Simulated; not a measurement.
## Al_H in AlH3 (Fd-3m), charge 0

How does the lattice of AlH3 (Fd-3m) respond to Al_H at charge 0, and which states lie at the filling edge? The model is a cell of 128 host atoms with 1 H taken out and 1 Al put in.

Calculated with an electronic-structure code; plane-wave PAW DFT, LDA; relaxation and single points of a defect supercell.

### 1. The structure

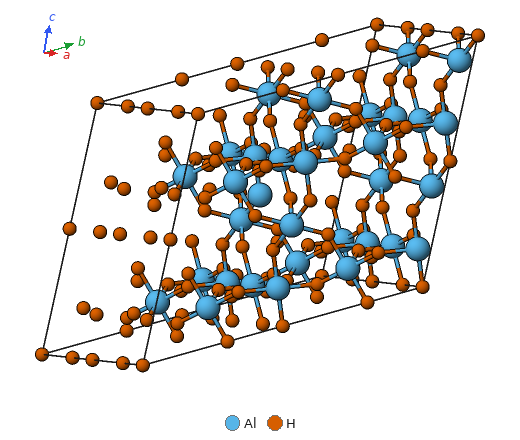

The starting structure, seen slightly off an axis (aluminium blue, hydrogen orange). Bonds to atoms that aren't drawn are left out. Some periodic images of atoms are drawn too.

The cell holds 128 atoms: 33 Al and 95 H. Its edges and angles: a = 12.656 Å, b = 12.656 Å, c = 12.656 Å, α = 60.0°, β = 60.0°, γ = 60.0°. It derives from AlH3 (space group Fd-3m). Nearest the centre at fractional (0.349, 0.349, 0.651): Al22 at 0.00 Å, Al19 at 1.71 Å, Al20 at 1.71 Å, H13 at 2.33 Å, H15 at 2.33 Å, H32 at 2.33 Å, H30 at 2.33 Å, H25 at 2.50 Å.

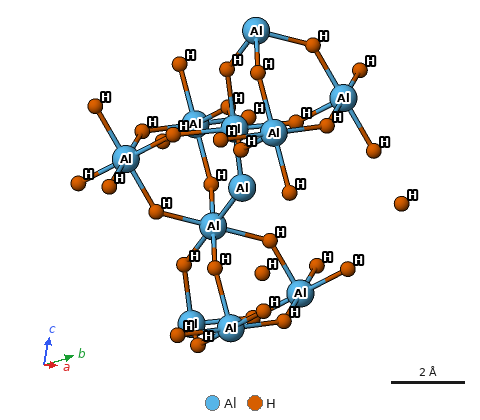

The atoms within 5 Å of the centre. Bonds to atoms that aren't drawn are left out.

Screening for the image-charge correction: ε∞ = 3.71, ε0 = 7.72, computed on the host (DFPT, LDA).

The cell's shortest repeat is 12.7 Å.

### 2. Relaxation, LDA

Each atom starts 0.03 Å or so off its site in a random direction: a symmetric start keeps its symmetry, and would miss off-centre moves and Jahn–Teller distortions. Forces are taken at the zone centre alone.

A first try with fixed occupations did not converge (74 cycles in all, 29 s). This run has a Fermi–Dirac width of 0.01 eV.

File q0.relax_smeared/input.yaml:

```yaml
crystal:
  lattice:
    - [0.0, 4.47456488, 4.47456488]
    - [4.47456488, 0.0, 4.47456488]
    - [4.47456488, 4.47456488, 0.0]
  atoms:
    - { symbol: Al, position: [0.125, 0.625, 0.625] }
    - { symbol: Al, position: [0.625, 0.125, 0.625] }
    - { symbol: Al, position: [0.625, 0.625, 0.125] }
    - { symbol: Al, position: [0.625, 0.625, 0.625] }
    - { symbol: H, position: [0.30253662, 0.30253662, 0.69746338] }
    - { symbol: H, position: [0.69746338, 0.69746338, 0.30253662] }
    - { symbol: H, position: [0.30253662, 0.69746338, 0.30253662] }
    - { symbol: H, position: [0.69746338, 0.30253662, 0.69746338] }
    - { symbol: H, position: [0.69746338, 0.30253662, 0.30253662] }
    - { symbol: H, position: [0.30253662, 0.69746338, 0.69746338] }
    - { symbol: H, position: [0.94746338, 0.94746338, 0.55253662] }
    - { symbol: H, position: [0.55253662, 0.55253662, 0.94746338] }
    - { symbol: H, position: [0.94746338, 0.55253662, 0.94746338] }
    - { symbol: H, position: [0.55253662, 0.94746338, 0.55253662] }
    - { symbol: H, position: [0.55253662, 0.94746338, 0.94746338] }
    - { symbol: H, position: [0.94746338, 0.55253662, 0.55253662] }
  supercell: [2, 2, 2]
  defects: [{ substitution: { at: 21, symbol: Al } }]
basis:
  ecutwfc: 420
  xc_grid: 2
hamiltonian:
  xc: lda
kpoints:
  mp_grid: { grid: [1, 1, 1] }
scf:
  occupations: { method: fermi_dirac, width: 0.01 }
  max_iter: 60
output:
  forces: true
  charged_corrections: { epsilon: 3.71, static_epsilon: 7.72 }
relax:
  f_tol: 0.02
  max_steps: 80
  random_displacement: { amplitude: 0.03, seed: 449 }
checkpoint:
  write: "../q0.relax_smeared.run"
  compress: false
  write_wavefunctions: true
  write_every: 100000
```

Started as:

```sh
$ dft run input.yaml --threads 4 --pin off --max-ram 6594MiB --backend cpu --events-out ev --progress --plain --runs-dir out
```

Numbers of over 12 decimals in the logs are rounded to 6 here.

The log of the run:

```text
[... repeated set-up lines and file paths are left out, and long positions are rounded to six places ...]
Engine: dft, aarch64-unknown-linux-gnu
Pseudopotentials: kind: paw
Pseudopotential: Al, paw, valence charge 3, recommended cutoff 420 eV (normal), Al.paw
Pseudopotential: H, paw, valence charge 1, recommended cutoff 420 eV (normal), H.paw
Functional definition: SPW92
  exchange = slater_x
  correlation = pw_c
Crystal: 128 atoms, lattice volume = 1433.417 Å³
Basis set: ecut = 420 eV, 27941 PW (Γ), exchange–correlation on 180×180×180 points (8 copies of the dense FFT grid, shifted against one another)
Bands: 225, of which v1, the nominal top of the filled ones, is band 97 counted from 1 (96 counted from 0)
Symmetry: 1 space group operations
k-points: 1
Non-local potential: Al, projectors of the file, l = 0: 2, l = 1: 2, l = 2: 1
Non-local potential: H, projectors of the file, l = 0: 2, l = 1: 1
PAW form: soft (Blöchl's): semilocal exchange-correlation on the pseudo side does not see the compensation charge
PAW frozen core: Al, regenerated for the run's functional, and the local potential with it (the file was generated under x = pbe(κ = 0.804, μ = 0.219515), c = pbe(β = 0.066725))
PAW one-centre angular grid: Al, 110 points (default); XC on 64 Gauss nodes
PAW one-centre angular grid: H, 110 points (default); XC on 64 Gauss nodes
Initial density: superposition of atomic densities (neutral atoms: chi_scale 0, normalization atom), corrected by the library's trained network
Initial wavefunctions: pseudopotential atomic-orbital guess
Functional: x = slater, c = lda
SCF iter   1: F=—  HF=-18393.592594 eV  |F-HF|=—  |Δ(HF+E_count)|=         —  Δρ=1.28e-2  dr2=2.09e0  ethr=1.77e-3  ⟨swp⟩=6.0  Hψ=1140  notcnv=0  defer=99
preconditioner: auto → Resta (q_TF=auto, 1.955 Å⁻¹)  ε∞=2.7  [insulator: Δε(μ)=0.471 eV  Ē_g=10.569 eV  σ=0.010 eV  W_gap=1.00  n_scr=168 (ndim 8)  ℏωp=13.7 eV  f_vac=0.141  D(μ)=0.00/eV (n_scr^D=0)  ε∞_Penn≈2.7  vacuum switching on, ρ_ref=8.1e-3 e/Å³]
SCF iter   2: F=—  HF=-18392.962881 eV  |F-HF|=—  |Δ(HF+E_count)|=   6.30e-1  Δρ=5.31e-3  dr2=3.56e-1  ethr=1.08e-3  ⟨swp⟩=2.0  Hψ=270  notcnv=0  defer=118
SCF iter   3: F=—  HF=-18392.861754 eV  |F-HF|=—  |Δ(HF+E_count)|=   1.01e-1  Δρ=7.79e-4  dr2=2.14e-2  ethr=1.84e-4  ⟨swp⟩=2.0  Hψ=214  notcnv=0  defer=118
SCF iter   4: F=—  HF=-18392.858975 eV  |F-HF|=—  |Δ(HF+E_count)|=   2.78e-3  Δρ=2.77e-4  dr2=2.36e-3  ethr=1.10e-5  ⟨swp⟩=2.0  Hψ=198  notcnv=0  defer=118
SCF iter   5: F=—  HF=-18392.859778 eV  |F-HF|=—  |Δ(HF+E_count)|=   8.03e-4  Δρ=1.92e-4  dr2=1.15e-3  ethr=1.22e-6  ⟨swp⟩=3.0  Hψ=327  notcnv=0  defer=118
SCF iter   6: F=—  HF=-18392.859714 eV  |F-HF|=—  |Δ(HF+E_count)|=   6.38e-5  Δρ=1.07e-4  dr2=3.10e-4  ethr=5.92e-7  ⟨swp⟩=2.0  Hψ=148  notcnv=0  defer=118
SCF iter   7: F=—  HF=-18392.859694 eV  |F-HF|=—  |Δ(HF+E_count)|=   2.06e-5  Δρ=2.11e-5  dr2=1.08e-5  ethr=1.60e-7  ⟨swp⟩=2.0  Hψ=111  notcnv=0  defer=118
SCF iter   8: F=-18392.859699 eV  HF=-18392.859699 eV  |F-HF|=1.54e-7  |Δ(HF+E_count)|=   5.72e-6  Δρ=6.99e-6  dr2=1.32e-6  ethr=5.15e-9  ⟨swp⟩=4.0  Hψ=505  notcnv=0
SCF 1 converged in 8 iterations: F = -18392.859699 eV  dr2 = 1.32e-6
  greatest PAW one-centre occupation: 0.718 electrons in one spin orbital (limit 2), on the Al atom at site 21 (counted from 0), in its partial waves of l = 0
relax step   1: F+E_penalty+E_count = -18392.85969943 eV  Δ(F+E_penalty+E_count) = +0.000e0 eV  max|allowed force component| = 1.546e1 eV/Å  Δτ_max = 0.0000 Å  (8 SCF iters, dr2 threshold 1.00e-5 eV, accepted)
[... the SCF cycles and remarks between the steps are left out from here to the last step ...]
relax step   2: F+E_penalty+E_count = -18399.80256373 eV  Δ(F+E_penalty+E_count) = -6.943e0 eV  max|allowed force component| = 6.861e0 eV/Å  Δτ_max = 0.1948 Å  (6 SCF iters, dr2 threshold 1.00e-4 eV, accepted)
relax step   3: F+E_penalty+E_count = -18402.31749113 eV  Δ(F+E_penalty+E_count) = -2.515e0 eV  max|allowed force component| = 3.820e0 eV/Å  Δτ_max = 0.1911 Å  (11 SCF iters, dr2 threshold 1.00e-4 eV, accepted)
relax step   4: F+E_penalty+E_count = -18403.37341671 eV  Δ(F+E_penalty+E_count) = -1.056e0 eV  max|allowed force component| = 3.957e0 eV/Å  Δτ_max = 0.1949 Å  (14 SCF iters, dr2 threshold 1.00e-4 eV, accepted)
relax step   5: F+E_penalty+E_count = -18404.34637331 eV  Δ(F+E_penalty+E_count) = -9.730e-1 eV  max|allowed force component| = 3.170e0 eV/Å  Δτ_max = 0.1981 Å  (6 SCF iters, dr2 threshold 1.00e-4 eV, accepted)
relax step   6: F+E_penalty+E_count = -18405.04613315 eV  Δ(F+E_penalty+E_count) = -6.998e-1 eV  max|allowed force component| = 1.795e0 eV/Å  Δτ_max = 0.1909 Å  (5 SCF iters, dr2 threshold 1.00e-4 eV, accepted)
relax step   7: F+E_penalty+E_count = -18405.54670092 eV  Δ(F+E_penalty+E_count) = -5.006e-1 eV  max|allowed force component| = 7.437e-1 eV/Å  Δτ_max = 0.1951 Å  (4 SCF iters, dr2 threshold 1.00e-4 eV, accepted)
relax step   8: F+E_penalty+E_count = -18405.94573539 eV  Δ(F+E_penalty+E_count) = -3.990e-1 eV  max|allowed force component| = 4.903e-1 eV/Å  Δτ_max = 0.2000 Å  (4 SCF iters, dr2 threshold 9.50e-5 eV, accepted)
relax step   9: F+E_penalty+E_count = -18406.26720430 eV  Δ(F+E_penalty+E_count) = -3.215e-1 eV  max|allowed force component| = 2.974e-1 eV/Å  Δτ_max = 0.2000 Å  (5 SCF iters, dr2 threshold 4.13e-5 eV, accepted)
relax step  10: F+E_penalty+E_count = -18406.35111705 eV  Δ(F+E_penalty+E_count) = -8.391e-2 eV  max|allowed force component| = 2.357e-1 eV/Å  Δτ_max = 0.2000 Å  (4 SCF iters, dr2 threshold 3.25e-5 eV, accepted)
relax step  11: F+E_penalty+E_count = -18406.37835405 eV  Δ(F+E_penalty+E_count) = -2.724e-2 eV  max|allowed force component| = 1.430e-1 eV/Å  Δτ_max = 0.1076 Å  (5 SCF iters, dr2 threshold 2.04e-5 eV, accepted)
relax step  12: F+E_penalty+E_count = -18406.38222986 eV  Δ(F+E_penalty+E_count) = -3.876e-3 eV  max|allowed force component| = 1.612e-1 eV/Å  Δτ_max = 0.0835 Å  (5 SCF iters, dr2 threshold 7.53e-6 eV, accepted)
relax step  13: F+E_penalty+E_count = -18406.39313072 eV  Δ(F+E_penalty+E_count) = -1.090e-2 eV  max|allowed force component| = 3.176e-2 eV/Å  Δτ_max = 0.0470 Å  (4 SCF iters, dr2 threshold 9.56e-6 eV, accepted)
relax step  14: F+E_penalty+E_count = -18406.39359094 eV  Δ(F+E_penalty+E_count) = -4.602e-4 eV  max|allowed force component| = 5.911e-2 eV/Å  Δτ_max = 0.0166 Å  (5 SCF iters, accepted)
SCF iter   1: F=—  HF=-18406.394333 eV  |F-HF|=—  |Δ(HF+E_count)|=         —  Δρ=3.62e-4  dr2=1.69e-3  ethr=9.83e-6  ⟨swp⟩=5.0  Hψ=625  notcnv=0  defer=98
SCF iter   2: F=—  HF=-18406.393954 eV  |F-HF|=—  |Δ(HF+E_count)|=   3.79e-4  Δρ=1.77e-4  dr2=3.12e-4  ethr=8.71e-7  ⟨swp⟩=1.0  Hψ=259  notcnv=0  defer=98
SCF iter   3: F=—  HF=-18406.393881 eV  |F-HF|=—  |Δ(HF+E_count)|=   7.36e-5  Δρ=2.47e-5  dr2=8.45e-6  ethr=1.61e-7  ⟨swp⟩=3.0  Hψ=200  notcnv=0  defer=98
SCF iter   4: F=—  HF=-18406.394229 eV  |F-HF|=—  |Δ(HF+E_count)|=   3.48e-4  Δρ=3.57e-6  dr2=3.72e-7  ethr=4.36e-9  ⟨swp⟩=2.0  Hψ=144  notcnv=0  defer=98
SCF iter   5: F=-18406.394229 eV  HF=-18406.394229 eV  |F-HF|=7.06e-9  |Δ(HF+E_count)|=   8.02e-8  Δρ=1.15e-6  dr2=6.03e-8  ethr=5.15e-11  ⟨swp⟩=4.0  Hψ=507  notcnv=0
SCF 15 converged in 5 iterations: F = -18406.394229 eV  dr2 = 6.03e-8
relax step  15: F+E_penalty+E_count = -18406.39422893 eV  Δ(F+E_penalty+E_count) = -6.380e-4 eV  max|allowed force component| = 1.091e-2 eV/Å  Δτ_max = 0.0114 Å  (5 SCF iters, accepted)
NSCF: frozen V_eff on 1 k-points
the band table was solved once a step of the walk had ended and its energy, with any forces and stress, was formed, with the checks that follow a solve (1257 applications of the Hamiltonian). They found nothing against the state; [...]
SCF converged after 5 iterations
Free energy (F): -18406.394229 eV
Harris-Foulkes:  -18406.394229 eV  (|F-HF|=7.06e-9)
Internal energy: -18406.394229 eV  (E = F + TS)
E sigma→0 (E₀):  -18406.394229 eV
Fermi energy:    1.760524 eV
--- Per-component energies (eV) ---
  E_band       = -753.390324
  E_kinetic    = 2100.829445
  E_local      = -3117.456267  (includes V_loc(G=0)·N_el)
  E_nonlocal   = 480.929869
  E_hartree    = 1020.305134
  E_xc         = -2140.062332
  E_vxc        = -2066.992198  (∫ρ·V_xc dr)
  E_paw        = -14674.743411  (= ΣΔE_a)
  E_vpaw       = -191.193113  (= ΣTr[D̂ρ^β])
  E_aug_tail   = -0.118442  (compensation charges beyond the density's cutoff)
  E_ewald      = -2077.916871
  E_core_change = 1.838646  (= ΣΔE_core)
  E_smearing   = -0.000000  (= −TS)
  E_closure    = 0.000000  (closes the sum)
  Σ components = -18406.394229   (vs F -18406.394229, Δ=0.00e0)
--- Forces (eV/Å), atoms counted from 1 ---
  atom   1  Al     0.00163787     0.00295421     0.00308619
  atom   2  Al     0.00436737     0.00238851     0.00111499
  [... 10 atoms left out ...]
  atom  13  H     -0.00155302     0.00114952     0.00364832
  [... 1 atom left out ...]
  atom  15  H     -0.00041739    -0.00254626     0.00139929
  [... 3 atoms left out ...]
  atom  19  Al     0.00622517     0.00366978    -0.00637645
  atom  20  Al    -0.00793502    -0.00682599     0.00674123
  [... 1 atom left out ...]
  atom  22  Al     0.00183220     0.00587974    -0.01091202
  atom  23  H     -0.00116394     0.00032460     0.00374251
  atom  24  H      0.00595364    -0.00127114     0.00747235
  [... 1 atom left out ...]
  atom  26  H     -0.00153196     0.00576821     0.00403482
  [... 3 atoms left out ...]
  atom  30  H     -0.00005961     0.00029483     0.00121013
  [... 1 atom left out ...]
  atom  32  H      0.00030282     0.00372937    -0.00117855
  [... 96 atoms left out ...]
  max |Σ_I F_I| component: 2.62e-5 eV/Å
--- Band table (eV) ---
  k-point 0: bands = ["-9.1831", "-8.6173", "-8.5467", "-8.5239", [... 217 left out ...] "10.4598", "10.5218", "10.5974", "10.6273"]
--- Relaxed structure (15 steps of the walk, 15 accepted, 0 SCFs on fresh bases) ---
  F+E_penalty+E_count = -18406.39422893 eV   max|allowed force component| = 1.091e-2 eV/Å
  atoms:
    - { symbol: Al, position: [0.063975, 0.313898, 0.309651] }
    - { symbol: Al, position: [0.313563, 0.064287, 0.309685] }
    [... 10 atoms left out ...]
    - { symbol: H, position: [0.474843, 0.276608, 0.480135] }
    [... 1 atom left out ...]
    - { symbol: H, position: [0.276373, 0.475223, 0.480128] }
    [... 3 atoms left out ...]
    - { symbol: Al, position: [0.313127, 0.313460, 0.577526] }
    - { symbol: Al, position: [0.300387, 0.300683, 0.811601] }
    [... 1 atom left out ...]
    - { symbol: Al, position: [0.434477, 0.435149, 0.596410] }
    - { symbol: H, position: [0.147245, 0.347181, 0.657494] }
    - { symbol: H, position: [0.344619, 0.136619, 0.864770] }
    [... 1 atom left out ...]
    - { symbol: H, position: [0.136333, 0.345042, 0.864659] }
    [... 3 atoms left out ...]
    - { symbol: H, position: [0.296654, 0.471631, 0.751173] }
    [... 1 atom left out ...]
    - { symbol: H, position: [0.471298, 0.297208, 0.750994] }
    [... 96 atoms left out ...]
```

Run time: 88 s. Hardware: 4 threads of Arm Neoverse V2, shared host; peak memory 1.3 GiB; 4.8 min of CPU time.

Relaxation path:

```
step  energy less that of the first step (eV)  largest force component (eV/Å)
   1                                   0.0000                         15.4565
   2                                  -6.9429                          6.8613
   3                                  -9.4578                          3.8196
   4                                 -10.5137                          3.9567
   5                                 -11.4867                          3.1701
   6                                 -12.1864                          1.7949
   7                                 -12.6870                          0.7437
   8                                 -13.0860                          0.4903
   9                                 -13.4075                          0.2974
  10                                 -13.4914                          0.2357
  11                                 -13.5187                          0.1430
  12                                 -13.5225                          0.1612
  13                                 -13.5334                          0.0318
  14                                 -13.5339                          0.0591
  15                                 -13.5345                          0.0109
```

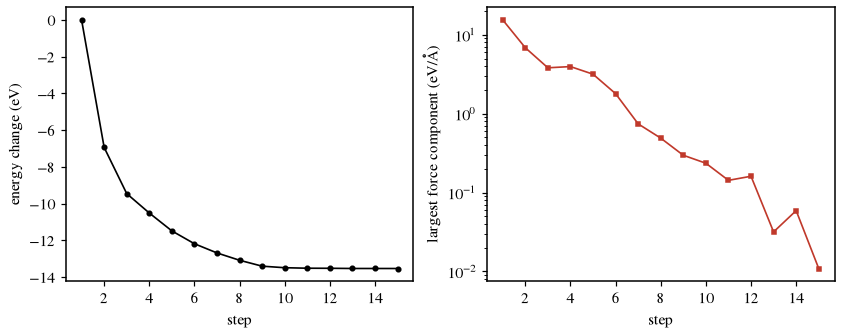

Energy and largest force along the relaxation.

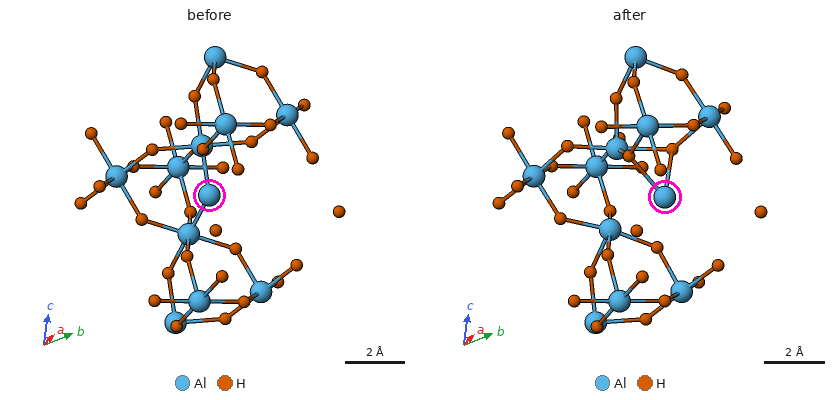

Before and after: the atoms that start within 5 Å of the centre. Al22, which moves most, is ringed if it is among them. Bonds to atoms that aren't drawn are left out.

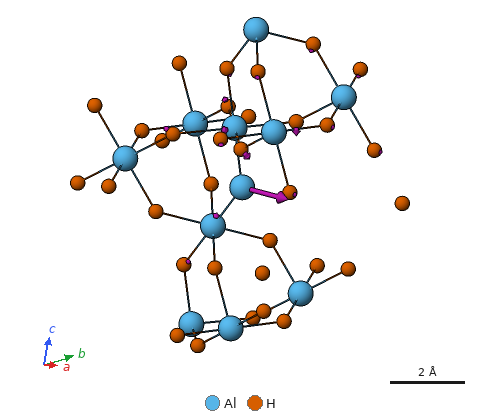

Displacements in the relaxation from the typed sites near the centre, scaled, the mean shift taken out; the longest in the cell stands for 1.59 Å. Bonds to atoms that aren't drawn are left out.

The atoms that moved most (Å, from the sites as typed, ahead of the random displacement, the mean shift of all atoms taken out):

| atom | dx | dy | dz | length |
| --- | --- | --- | --- | --- |
| Al22 | 0.281 | 0.277 | 1.541 | 1.591 |
| H32 | -0.041 | -0.247 | 0.166 | 0.300 |
| H30 | -0.245 | -0.041 | 0.164 | 0.298 |
| Al20 | -0.116 | -0.115 | -0.214 | 0.269 |
| Al19 | 0.141 | 0.141 | 0.015 | 0.200 |
| H24 | 0.011 | 0.108 | -0.167 | 0.199 |
| H26 | 0.108 | 0.010 | -0.166 | 0.198 |
| H12 | 0.071 | 0.071 | 0.078 | 0.128 |

The largest force component ends at 0.0109 eV/Å, within the tolerance of 0.02 eV/Å. The energy fell by 13.53 eV, counted from the randomly displaced start.

Neighbours of Al22 at the end:

```csv
atom,distance (Å)
H30,1.943
H32,1.943
Al20,2.612
H15,2.759
H13,2.762
H57,2.767
H87,2.771
Al19,2.809
```

[end of part 1 of 2]

[Logs are printed without paths, hosts, clocks, repeated set-up lines and the standing remarks that a program may print on its own settings, such as how far it seeks lower states.]

[Hosts, paths, dates, database ids (printed as entryN), source tags and the programs' standing remarks are cut or masked in the printed files.]

[A defect's name tells the site on which it was built; relaxed atoms can leave that site.]

[For some hosts the program warned that the k-mesh of the response run may be too coarse for force constants and the static dielectric constant; such warnings are not shown here.]
